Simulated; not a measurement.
# Charge state −1 of V_F (site 2) in YF3 (Pnma)

How does the lattice of YF3 (Pnma) respond to V_F (site 2) at charge −1, and which states lie at the filling edge? The model is a cell of 64 host atoms with 1 F taken out.

Method: plane-wave PAW DFT, PBEsol; relaxation and single points of a defect supercell at fixed charge in a uniform background.

## 1. The starting structure

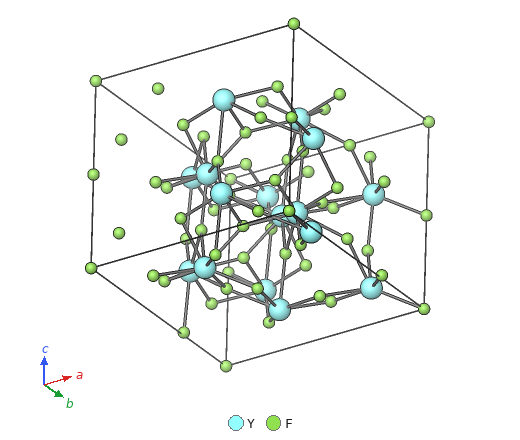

Start, viewed from a free direction; yttrium teal, fluorine green. Bonds to atoms that aren't drawn are left out. Some periodic images of atoms are drawn too.

The cell holds 63 atoms: 16 Y and 47 F. Its edges and angles: a = 9.320 Å, b = 9.320 Å, c = 8.738 Å, α = 90.0°, β = 90.0°, γ = 85.6°. It derives from YF3 (space group Pnma). Nearest the centre at fractional (0.614, 0.449, 0.689): Y36 at 2.28 Å, Y40 at 2.28 Å, Y37 at 2.30 Å, F47 at 2.50 Å, F42 at 2.56 Å, F22 at 2.57 Å, F28 at 2.58 Å, F59 at 2.58 Å. The cell carries charge −1.

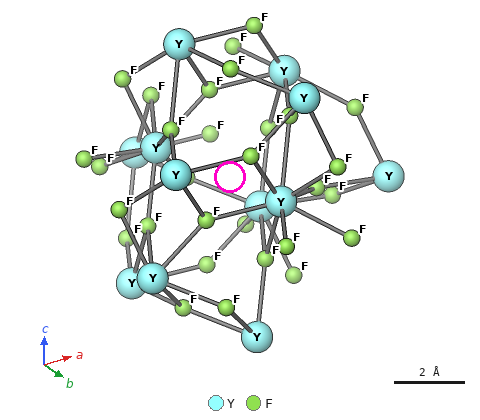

The atoms within 5 Å of the centre. A ring marks the centre wherever it is empty.

Coordinates:

```xyz
63
Lattice="6.3310 6.8394 0.0000 -6.3310 6.8394 0.0000 0.0000 0.0000 8.7381" Properties=species:S:1:pos:R:3 pbc="T T T"
Y    -2.3368    5.1295    4.1010
Y     3.9943    5.1295    4.1010
Y    -0.8287    1.7098    1.9165
Y    -0.8287    8.5492    1.9165
Y     0.8287    5.1295    2.4525
Y     0.8287   11.9689    2.4525
Y    -3.9943    8.5492    0.2680
Y     2.3368    8.5492    0.2680
F     1.0450    2.9878    1.6515
F     1.0450    9.8272    1.6515
F     2.1205    3.8515    3.8360
F     2.1205   10.6909    3.8360
F    -2.1205    7.2712    0.5330
F     4.2105    7.2712    0.5330
F    -1.0450    6.4075    2.7175
F     5.2860    6.4075    2.7175
F    -3.0192    8.5492    2.5753
F     3.3118    8.5492    2.5753
F    -0.1463    5.1295    0.3908
F    -0.1463   11.9689    0.3908
F     0.1463    1.7098    3.9782
F     0.1463    8.5492    3.9782
F    -3.3118    5.1295    1.7937
F     3.0192    5.1295    1.7937
F    -5.2860    7.2712    1.6515
F     1.0450    7.2712    1.6515
F    -4.2105    6.4075    3.8360
F     2.1205    6.4075    3.8360
F    -2.1205    2.9878    0.5330
F    -2.1205    9.8272    0.5330
F    -1.0450    3.8515    2.7175
F    -1.0450   10.6909    2.7175
Y    -2.3368    5.1295    8.4700
Y     3.9943    5.1295    8.4700
Y    -0.8287    1.7098    6.2855
Y    -0.8287    8.5492    6.2855
Y     0.8287    5.1295    6.8216
Y     0.8287   11.9689    6.8216
Y    -3.9943    8.5492    4.6370
Y     2.3368    8.5492    4.6370
F     1.0450    2.9878    6.0206
F     1.0450    9.8272    6.0206
F     2.1205    3.8515    8.2051
F     2.1205   10.6909    8.2051
F    -2.1205    7.2712    4.9020
F     4.2105    7.2712    4.9020
F    -1.0450    6.4075    7.0865
F     5.2860    6.4075    7.0865
F    -3.0192    8.5492    6.9444
F     3.3118    8.5492    6.9444
F    -0.1463    5.1295    4.7598
F    -0.1463   11.9689    4.7598
F     0.1463    1.7098    8.3472
F     0.1463    8.5492    8.3472
F    -3.3118    5.1295    6.1627
F     3.0192    5.1295    6.1627
F    -5.2860    7.2712    6.0206
F    -4.2105    6.4075    8.2051
F     2.1205    6.4075    8.2051
F    -2.1205    2.9878    4.9020
F    -2.1205    9.8272    4.9020
F    -1.0450    3.8515    7.0865
F    -1.0450   10.6909    7.0865
```

Known beforehand: the electronic dielectric constant, (2.82, 2.74, 2.68), and the static one, (10.04, 9.91, 15.72), computed on the host (DFPT, PBEsol).

The cell's shortest repeat is 8.7 Å.

## 2. Relaxation, PBEsol

The atoms start from small random displacements. Forces are taken at the zone centre alone. The cell holds 1 electron more than the neutral one, with a uniform background that keeps it neutral on the whole.

Input file qm1.relax/input.yaml:

```yaml
crystal:
  lattice:
    - [6.33103599, 6.83936157, 0.0]
    - [-6.33103599, 6.83936157, 0.0]
    - [0.0, 0.0, 4.36903083]
  atoms:
    - { symbol: "Y", position: [0.19045052, 0.55954948, 0.93865484] }
    - { symbol: "Y", position: [0.69045052, 0.05954948, 0.93865484] }
    - { symbol: "Y", position: [0.05954948, 0.19045052, 0.43865484] }
    - { symbol: "Y", position: [0.55954948, 0.69045052, 0.43865484] }
    - { symbol: "Y", position: [0.44045052, 0.30954948, 0.56134516] }
    - { symbol: "Y", position: [0.94045052, 0.80954948, 0.56134516] }
    - { symbol: "Y", position: [0.30954948, 0.94045052, 0.06134516] }
    - { symbol: "Y", position: [0.80954948, 0.44045052, 0.06134516] }
    - { symbol: F, position: [0.30095837, 0.13589914, 0.37800919] }
    - { symbol: F, position: [0.80095837, 0.63589913, 0.37800919] }
    - { symbol: F, position: [0.44904163, 0.11410086, 0.87800919] }
    - { symbol: F, position: [0.94904163, 0.61410087, 0.87800919] }
    - { symbol: F, position: [0.36410086, 0.69904163, 0.12199081] }
    - { symbol: F, position: [0.86410086, 0.19904163, 0.12199081] }
    - { symbol: F, position: [0.38589914, 0.55095837, 0.62199081] }
    - { symbol: F, position: [0.88589914, 0.05095837, 0.62199081] }
    - { symbol: F, position: [0.38655222, 0.86344778, 0.58945129] }
    - { symbol: F, position: [0.88655222, 0.36344778, 0.58945129] }
    - { symbol: F, position: [0.36344778, 0.38655222, 0.08945129] }
    - { symbol: F, position: [0.86344778, 0.88655222, 0.08945129] }
    - { symbol: F, position: [0.13655222, 0.11344778, 0.91054871] }
    - { symbol: F, position: [0.63655222, 0.61344778, 0.91054871] }
    - { symbol: F, position: [0.11344778, 0.63655222, 0.41054871] }
    - { symbol: F, position: [0.61344778, 0.13655222, 0.41054871] }
    - { symbol: F, position: [0.11410086, 0.94904163, 0.37800919] }
    - { symbol: F, position: [0.61410087, 0.44904163, 0.37800919] }
    - { symbol: F, position: [0.13589914, 0.80095837, 0.87800919] }
    - { symbol: F, position: [0.63589913, 0.30095837, 0.87800919] }
    - { symbol: F, position: [0.05095837, 0.38589914, 0.12199081] }
    - { symbol: F, position: [0.55095837, 0.88589914, 0.12199081] }
    - { symbol: F, position: [0.19904163, 0.36410086, 0.62199081] }
    - { symbol: F, position: [0.69904163, 0.86410086, 0.62199081] }
  supercell: [1, 1, 2]
  defects: [{ vacancy: 57 }]
total_charge: -1
basis:
  ecutwfc: 420
  xc_grid: 2
hamiltonian:
  xc: pbesol
kpoints:
  mp_grid: { grid: [1, 1, 1] }
scf:
  occupations: { method: fixed }
  max_iter: 80
output:
  forces: true
  charged_corrections: { epsilon: [2.82, 2.74, 2.68], static_epsilon: [10.04, 9.91, 15.72] }
relax:
  f_tol: 0.01
  max_steps: 80
  random_displacement: { seed: 5032 }
checkpoint:
  write: "../qm1.relax.run"
  compress: false
  write_wavefunctions: true
  write_every: 100000
```

On the command line:

```console
dft run input.yaml --threads 4 --pin off --max-ram 6594MiB --backend cpu --events-out ev --progress --plain --runs-dir out
```

Numbers of over 12 decimals in the logs are rounded to 6 here.

What it wrote:

```text
[... repeated set-up lines and file paths are left out, and long positions are rounded to six places ...]
Engine: dft, x86_64-unknown-linux-gnu
Pseudopotentials: kind: paw
Pseudopotential: Y, paw, valence charge 11, recommended cutoff 420 eV (normal), Y.paw
Pseudopotential: F, paw, valence charge 7, recommended cutoff 420 eV (normal), F.paw
Functional definition: PBEsol
  exchange = pbesol_x
  correlation = pbesol_c
Crystal: 63 atoms, lattice volume = 756.720 Å³
Basis set: ecut = 420 eV, 14795 PW (Γ), exchange–correlation on 128×128×120 points (8 copies of the dense FFT grid, shifted against one another)
Bands: 316, of which v1, the nominal top of the filled ones, is band 253 counted from 1 (252 counted from 0)
Symmetry: 1 space group operations
k-points: 1
Non-local potential: Y, projectors of the file, l = 0: 3, l = 1: 2, l = 2: 2, l = 3: 1
Non-local potential: F, projectors of the file, l = 0: 2, l = 1: 2, l = 2: 1
PAW form: soft (Blöchl's): semilocal exchange-correlation on the pseudo side does not see the compensation charge
PAW frozen core: Y, regenerated for the run's functional, and the local potential with it (the file was generated under x = pbe(κ = 0.804, μ = 0.219515), c = pbe(β = 0.066725))
PAW frozen core: F, regenerated for the run's functional, and the local potential with it (the file was generated under x = pbe(κ = 0.804, μ = 0.219515), c = pbe(β = 0.066725))
PAW one-centre angular grid: Y, 590 points (default); XC on 64 Gauss nodes
PAW one-centre angular grid: F, 110 points (default); XC on 64 Gauss nodes
Initial density: superposition of atomic densities (neutral atoms scaled as one to the charged cell's electrons: chi_scale 0, normalization atom), corrected by the library's trained network
Initial wavefunctions: pseudopotential atomic-orbital guess
Functional: x = pbesol(κ = 0.804, μ = 0.123457), c = pbesol(β = 0.046)
SCF iter   1: F=—  HF=-98459.574763 eV  |F-HF|=—  |Δ(HF+E_count)|=         —  Δρ=2.84e-2  dr2=8.64e0  ethr=1.77e-3  ⟨swp⟩=4.0  Hψ=874  notcnv=0  defer=59
preconditioner: auto → Resta (q_TF=auto, 2.551 Å⁻¹)  ε∞=3.9  [insulator: Δε(μ)=2.590 eV  Ē_g=17.400 eV  n_scr=218 (ndim 8)  ℏωp=29.4 eV  f_vac=0.032  ε∞_Penn≈3.9]
SCF iter   2: F=—  HF=-98457.500041 eV  |F-HF|=—  |Δ(HF+E_count)|=    2.07e0  Δρ=8.69e-3  dr2=1.94e0  ethr=1.71e-3  ⟨swp⟩=3.0  Hψ=488  notcnv=0  defer=60
SCF iter   3: F=—  HF=-98457.007429 eV  |F-HF|=—  |Δ(HF+E_count)|=   4.93e-1  Δρ=4.44e-3  dr2=4.73e-1  ethr=3.83e-4  ⟨swp⟩=3.0  Hψ=346  notcnv=0  defer=60
SCF iter   4: F=—  HF=-98456.867838 eV  |F-HF|=—  |Δ(HF+E_count)|=   1.40e-1  Δρ=1.30e-3  dr2=2.78e-2  ethr=9.34e-5  ⟨swp⟩=3.0  Hψ=493  notcnv=0  defer=61
SCF iter   5: F=—  HF=-98456.867345 eV  |F-HF|=—  |Δ(HF+E_count)|=   4.93e-4  Δρ=9.35e-4  dr2=1.35e-2  ethr=5.49e-6  ⟨swp⟩=3.0  Hψ=498  notcnv=0  defer=61
SCF iter   6: F=—  HF=-98456.864791 eV  |F-HF|=—  |Δ(HF+E_count)|=   2.55e-3  Δρ=3.38e-4  dr2=3.32e-3  ethr=2.67e-6  ⟨swp⟩=2.0  Hψ=320  notcnv=0  defer=60
SCF iter   7: F=—  HF=-98456.863961 eV  |F-HF|=—  |Δ(HF+E_count)|=   8.29e-4  Δρ=1.04e-4  dr2=1.54e-4  ethr=6.56e-7  ⟨swp⟩=3.0  Hψ=409  notcnv=0  defer=58
SCF iter   8: F=—  HF=-98456.865243 eV  |F-HF|=—  |Δ(HF+E_count)|=   1.28e-3  Δρ=3.04e-5  dr2=5.30e-6  ethr=3.04e-8  ⟨swp⟩=3.0  Hψ=471  notcnv=0  defer=60
SCF iter   9: F=-98456.865242 eV  HF=-98456.865243 eV  |F-HF|=7.62e-7  |Δ(HF+E_count)|=   4.59e-7  Δρ=1.44e-5  dr2=1.28e-6  ethr=4.94e-10  ⟨swp⟩=5.0  Hψ=965  notcnv=0
SCF 1 converged in 9 iterations: F = -98456.865242 eV  dr2 = 1.28e-6
  greatest PAW one-centre occupation: 0.993 electrons in one spin orbital (limit 2), on the Y atom at site 4 (counted from 0), in its partial waves of l = 0
relax step   1: F+E_penalty+E_count = -98456.86524232 eV  Δ(F+E_penalty+E_count) = +0.000e0 eV  max|allowed force component| = 1.457e0 eV/Å  Δτ_max = 0.0000 Å  (9 SCF iters, dr2 threshold 2.50e-6 eV, accepted)
[... the SCF cycles and remarks between the steps are left out from here to the last step ...]
relax step   2: F+E_penalty+E_count = -98457.95344599 eV  Δ(F+E_penalty+E_count) = -1.088e0 eV  max|allowed force component| = 7.225e-1 eV/Å  Δτ_max = 0.1701 Å  (7 SCF iters, dr2 threshold 1.00e-4 eV, accepted)
relax step   3: F+E_penalty+E_count = -98458.33534319 eV  Δ(F+E_penalty+E_count) = -3.819e-1 eV  max|allowed force component| = 3.304e-1 eV/Å  Δτ_max = 0.0718 Å  (5 SCF iters, dr2 threshold 3.26e-5 eV, accepted)
relax step   4: F+E_penalty+E_count = -98458.41634924 eV  Δ(F+E_penalty+E_count) = -8.101e-2 eV  max|allowed force component| = 1.004e-1 eV/Å  Δτ_max = 0.1047 Å  (5 SCF iters, dr2 threshold 2.28e-5 eV, accepted)
relax step   5: F+E_penalty+E_count = -98458.42378924 eV  Δ(F+E_penalty+E_count) = -7.440e-3 eV  max|allowed force component| = 8.970e-2 eV/Å  Δτ_max = 0.0318 Å  (6 SCF iters, dr2 threshold 9.32e-7 eV, accepted)
relax step   6: F+E_penalty+E_count = -98458.42537100 eV  Δ(F+E_penalty+E_count) = -1.582e-3 eV  max|allowed force component| = 2.462e-2 eV/Å  Δτ_max = 0.0106 Å  (5 SCF iters, dr2 threshold 7.43e-7 eV, accepted)
relax step   7: F+E_penalty+E_count = -98458.42564963 eV  Δ(F+E_penalty+E_count) = -2.786e-4 eV  max|allowed force component| = 1.292e-2 eV/Å  Δτ_max = 0.0058 Å  (5 SCF iters, accepted)
SCF iter   1: F=—  HF=-98458.424455 eV  |F-HF|=—  |Δ(HF+E_count)|=         —  Δρ=1.47e-4  dr2=1.07e-4  ethr=1.82e-7  ⟨swp⟩=4.0  Hψ=628  notcnv=0  defer=61
SCF iter   2: F=—  HF=-98458.424432 eV  |F-HF|=—  |Δ(HF+E_count)|=   2.32e-5  Δρ=6.84e-5  dr2=2.16e-5  ethr=2.11e-8  ⟨swp⟩=2.0  Hψ=496  notcnv=0  defer=59
SCF iter   3: F=—  HF=-98458.425702 eV  |F-HF|=—  |Δ(HF+E_count)|=   1.27e-3  Δρ=1.59e-5  dr2=1.09e-6  ethr=4.28e-9  ⟨swp⟩=2.0  Hψ=496  notcnv=0  defer=59
SCF iter   4: F=—  HF=-98458.425701 eV  |F-HF|=—  |Δ(HF+E_count)|=   1.01e-7  Δρ=6.03e-6  dr2=1.66e-7  ethr=2.15e-10  ⟨swp⟩=2.0  Hψ=491  notcnv=0  defer=59
SCF iter   5: F=-98458.425701 eV  HF=-98458.425701 eV  |F-HF|=1.46e-10  |Δ(HF+E_count)|=   3.52e-9  Δρ=1.19e-6  dr2=1.10e-8  ethr=1.98e-11  ⟨swp⟩=4.0  Hψ=828  notcnv=0
SCF 8 converged in 5 iterations: F = -98458.425701 eV  dr2 = 1.10e-8
relax step   8: F+E_penalty+E_count = -98458.42570143 eV  Δ(F+E_penalty+E_count) = -5.181e-5 eV  max|allowed force component| = 2.804e-3 eV/Å  Δτ_max = 0.0019 Å  (5 SCF iters, accepted)
NSCF: frozen V_eff on 1 k-points
the band table was solved once a step of the walk had ended and its energy, with any forces and stress, was formed, with the checks that follow a solve (1334 applications of the Hamiltonian). They found nothing against the state; [...]
SCF converged after 5 iterations
Free energy (F): -98458.425701 eV
Harris-Foulkes:  -98458.425701 eV  (|F-HF|=1.46e-10)
Internal energy: -98458.425701 eV  (E = F + TS)
E sigma→0 (E₀):  -98458.425701 eV
Fermi energy:    11.467493 eV
--- Per-component energies (eV) ---
  E_band       = -2582.341437
  E_kinetic    = 14611.076733
  E_local      = -32653.990878  (includes V_loc(G=0)·N_el)
  E_nonlocal   = 4285.549950
  E_hartree    = 11567.996710
  E_xc         = -6481.784058
  E_vxc        = -7988.902586  (∫ρ·V_xc dr)
  E_paw        = -53481.416407  (= ΣΔE_a)
  E_vpaw       = -3972.164946  (= ΣTr[D̂ρ^β])
  E_aug_tail   = 0.096210  (compensation charges beyond the density's cutoff)
  E_ewald      = -36310.329129
  E_core_change = 4.375168  (= ΣΔE_core)
  E_smearing   = -0.000000  (= −TS)
  E_closure    = -0.000000  (closes the sum)
  E_deformation_potential = -16.824090  (in the stress; not in F)
  Σ components = -98458.425701   (vs F -98458.425701, Δ=0.00e0)
--- Forces (eV/Å), atoms counted from 1 ---
  atom   1  Y     -0.00068272    -0.00028891    -0.00015845
  atom   2  Y     -0.00016046     0.00097710    -0.00052282
  [... 19 atoms left out ...]
  atom  22  F     -0.00060386    -0.00141045     0.00150741
  [... 5 atoms left out ...]
  atom  28  F     -0.00143395     0.00008256     0.00207769
  [... 7 atoms left out ...]
  atom  36  Y     -0.00071698     0.00041257    -0.00019109
  atom  37  Y      0.00021573     0.00046314    -0.00006525
  [... 2 atoms left out ...]
  atom  40  Y      0.00211975    -0.00173001    -0.00253949
  [... 1 atom left out ...]
  atom  42  F      0.00081301    -0.00034439     0.00075268
  [... 4 atoms left out ...]
  atom  47  F      0.00097632     0.00074841     0.00017838
  [... 2 atoms left out ...]
  atom  50  F     -0.00076540     0.00003292    -0.00011866
  atom  51  F      0.00085344     0.00023708     0.00020027
  [... 7 atoms left out ...]
  atom  59  F     -0.00149063     0.00093941    -0.00086978
  [... 4 atoms left out ...]
  max |Σ_I F_I| component: 4.60e-5 eV/Å
--- Charged-cell corrections in eV (Makov–Payne, q = -1.000 e, ε = [10.040, 9.910, 15.720]) ---
  F (periodic)     = -98458.425701  (uncorrected; the corrections below are reported, never added to it)
  E_corr1          = +0.187644  (monopole, q²α_M/2ε̄L, of the cell on which ε is isotropic)
  F Makov-Payne    = -98458.238057  (F + E_corr1; no measured alignment; for a localised charge, not one spread in a band: unchecked)
  no potential alignment in this run, which stands beside a crystal: run the host's input off dft write-host-input, and read the two finished runs by dft place-levels (neither reads a slab, a wire or a sheet, whose cell leaves a vacuum)
--- Band table (eV) ---
  k-point 0: bands = ["-33.1633", "-33.1469", "-33.1430", "-33.1190", [... 308 left out ...] "15.3932", "15.4057", "15.4307", "15.4371"]
--- Relaxed structure (8 steps of the walk, 8 accepted, 0 SCFs on fresh bases) ---
  F+E_penalty+E_count = -98458.42570143 eV   max|allowed force component| = 2.804e-3 eV/Å
  atoms:
    - { symbol: Y, position: [0.188162, 0.559485, 0.468795] }
    - { symbol: Y, position: [0.690255, 0.059157, 0.468524] }
    [... 19 atoms left out ...]
    - { symbol: F, position: [0.635486, 0.612691, 0.455790] }
    [... 5 atoms left out ...]
    - { symbol: F, position: [0.632920, 0.299696, 0.441754] }
    [... 7 atoms left out ...]
    - { symbol: Y, position: [0.562563, 0.681574, 0.718466] }
    - { symbol: Y, position: [0.449786, 0.316450, 0.774545] }
    [... 2 atoms left out ...]
    - { symbol: Y, position: [0.802603, 0.438154, 0.541334] }
    [... 1 atom left out ...]
    - { symbol: F, position: [0.805221, 0.639516, 0.687234] }
    [... 4 atoms left out ...]
    - { symbol: F, position: [0.385939, 0.552131, 0.811559] }
    [... 2 atoms left out ...]
    - { symbol: F, position: [0.894696, 0.359893, 0.794073] }
    - { symbol: F, position: [0.361775, 0.385876, 0.540151] }
    [... 7 atoms left out ...]
    - { symbol: F, position: [0.632952, 0.296627, 0.944017] }
    [... 4 atoms left out ...]
```

Elapsed: 29 s, on 4 threads of Intel Xeon Platinum 8375C at 2.90GHz (Ice Lake), shared host; peak memory 1.1 GiB.

The steps of the relaxation:

```csv
step,energy less that of the first step (eV),largest force component (eV/Å)
1,0.0000,1.4566
2,-1.0882,0.7225
3,-1.4701,0.3304
4,-1.5511,0.1004
5,-1.5585,0.0897
6,-1.5601,0.0246
7,-1.5604,0.0129
8,-1.5605,0.0028
```

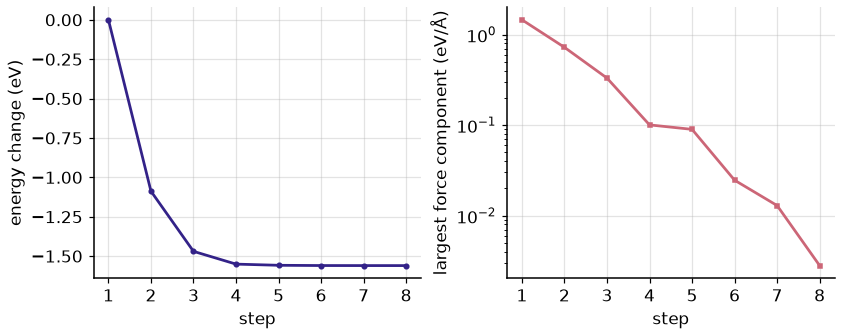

Energy and largest force along the relaxation.

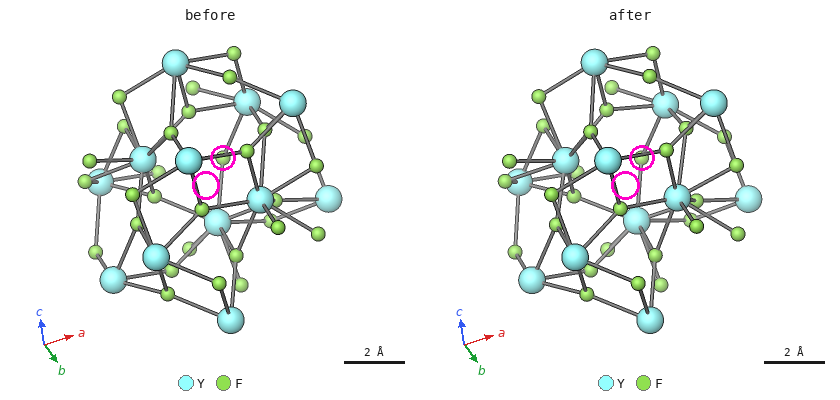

Before and after: the atoms that start within 5 Å of the centre. F54, which moves most, is ringed if it is among them. A ring with no atom in it marks the empty centre.

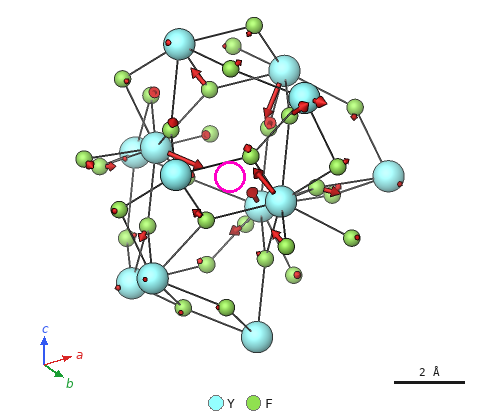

Displacements in the relaxation from the typed sites near the centre, exaggerated, the mean shift taken out; the longest in the cell stands for 0.14 Å. A ring marks the centre wherever it is empty.

The atoms that moved most (Å, from the sites as typed, ahead of the random displacement, the mean shift of all atoms taken out):

| atom | dx | dy | dz | length |
| --- | --- | --- | --- | --- |
| F54 | -0.106 | 0.025 | 0.084 | 0.137 |
| Y37 | 0.018 | 0.112 | -0.051 | 0.125 |
| Y8 | -0.055 | -0.032 | -0.101 | 0.119 |
| Y40 | -0.027 | -0.062 | 0.096 | 0.117 |
| Y36 | 0.078 | -0.039 | -0.005 | 0.087 |
| F50 | 0.077 | 0.033 | -0.003 | 0.084 |
| F59 | 0.012 | -0.049 | 0.047 | 0.068 |
| F42 | 0.007 | 0.055 | -0.013 | 0.057 |

The largest force component ends at 0.0028 eV/Å, within the tolerance of 0.01 eV/Å. The energy fell by 1.56 eV, counted from the randomly displaced start.

Neighbours of the ideal centre at the end:

| atom | distance (Å) |
| --- | --- |
| Y37 | 2.173 |
| Y40 | 2.176 |
| Y36 | 2.198 |
| F47 | 2.505 |
| F22 | 2.562 |
| F28 | 2.569 |
| F42 | 2.610 |
| F59 | 2.641 |

(Continued in part 2 of 2.)

[Logs are printed without paths, hosts, clocks, repeated set-up lines and the standing remarks that a program may print on its own settings, such as how far it seeks lower states.]

[Hosts, paths, dates, database ids (printed as entryN), source tags and the programs' standing remarks are cut or masked in the printed files.]

[A defect's name tells the site on which it was built; relaxed atoms can leave that site.]

[For some hosts the program warned that the k-mesh of the response run may be too coarse for force constants and the static dielectric constant; such warnings are not shown here.]
